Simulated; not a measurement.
# Phonon branches of LiF

Griceite (LiF, space group Fm3̄m, No. 225); a = 4.068 Å. The phonons were computed with PBE by density-functional perturbation theory on 4 × 4 × 4 wavevectors (a plane-wave cutoff of 420 eV and 12 × 12 × 12 k-points), at the computed lattice constants. The density of states is smoothed a little.

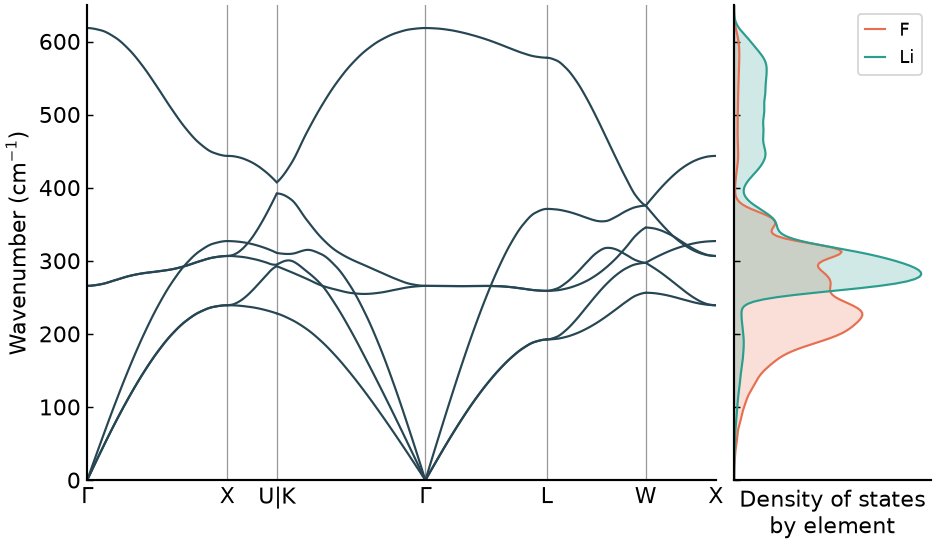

The primitive cell holds two atoms, which makes six branches: three acoustic ones and three optical ones. The highest frequency on these lines is 619 cm⁻¹, at Γ. In the lowest 30 % of the frequency range F has 82 % of the density of states, in the highest quarter Li has 87 %. Half of the modes lie below 286 cm⁻¹, and the density of states is highest near 278 cm⁻¹. Along Γ–X, for example, the two lowest branches coincide: they are the transverse acoustic pair, which reaches 239 cm⁻¹ at X. The slopes of the acoustic branches next to Γ give speeds of sound towards X of 4.9 km/s for the two transverse waves and 6.5 km/s for the longitudinal one. The LO–TO splitting is included. It puts the highest mode at Γ, approached from X, at 619 cm⁻¹; without it all modes there would lie at 266 cm⁻¹ or below.

| point | frequencies (cm⁻¹) |
| --- | --- |
| Γ | 0.0 (3×), 266 (2×), 619 |
| X | 239 (2×), 307 (2×), 327, 444 |
| U, K | 228, 293, 295, 311, 392, 408 |
| L | 193 (2×), 259 (2×), 371, 578 |
| W | 256, 297 (2×), 346, 376 (2×) |

Measured cost: 31 s on 4 threads of Arm Neoverse V2, shared host (DFPT phonons, PBE, LiF, 2 atoms, k-mesh 12×12×12, cutoff 420 eV, q-mesh 4×4×4).
